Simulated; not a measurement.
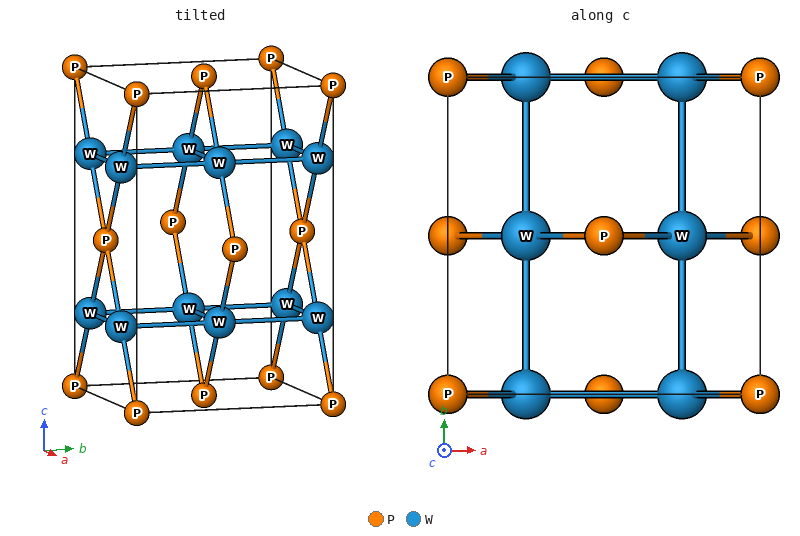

Crystal structure, ball-and-stick style, seen slightly off an axis and along the c axis. The frame is the conventional unit cell; atoms at its boundary are shown with their periodic copies. Cell: a = 5.21 Å, b = 5.29 Å, c = 8.27 Å, α = 90.00°, β = 90.00°, γ = 90.00°.

It goes back to a structure type filled with these elements by a generator (whether the compound takes this form wasn't checked). Earlier steps of the study may have refined or changed the cell and positions. A calculation with the program used it as input.

Q: What can be read from this drawing?

A: It has the composition PW2. It takes space group Fmmm (No. 69) on a face-centred orthorhombic lattice. One cell contains 4 P, 8 W, 12 atoms in all. P is coordinated by four W at about 2.4 Å. Every W atom has four W and two P (about 2.6 Å to W, 2.4 Å to P) as neighbours. The bonds build a three-dimensional framework.

All computed values are from the program, DFT PBE, scalar-relativistic, plane waves, PAW. Settings: wavefunction cutoff 420 eV, k-points about 0.13 Å⁻¹ apart, Gaussian smearing of 0.1 eV, no spin polarisation.

Q: Metal or not?

A: A metal: bands cross the Fermi level.

Q: What are the atomic charges by Bader's partition?

A: P -0.72 e; W +0.36 e.

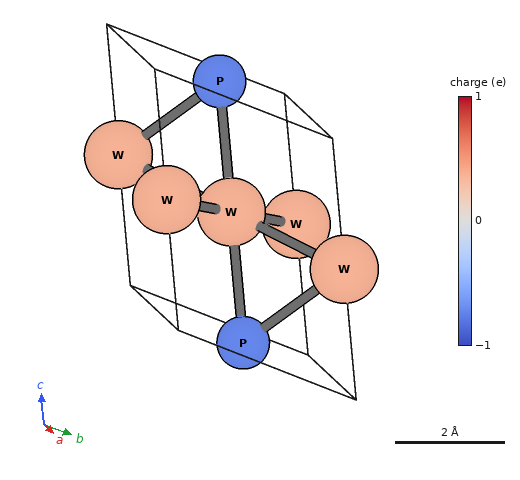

The atoms coloured by those charges. The run's cell of 3 atoms is drawn in a reduced setting, so axes and origin can differ from the first picture.

Q: Does the calculation find this structure at rest?

A: Yes. All forces vanish to within 0.01 eV/Å. The pressure is 0.0 GPa, close to zero.

The PBE single point behind this (3 atoms in its input) needed 94 s on one thread of Arm Neoverse V1, with a peak memory of 0.87 GiB. Command: `dft run input.yaml --threads 1 --pin off --max-ram 2560MiB --backend cpu --events-out ev --progress --plain --runs-dir out`. The host was shared, so the time is rough. The program was a development build.
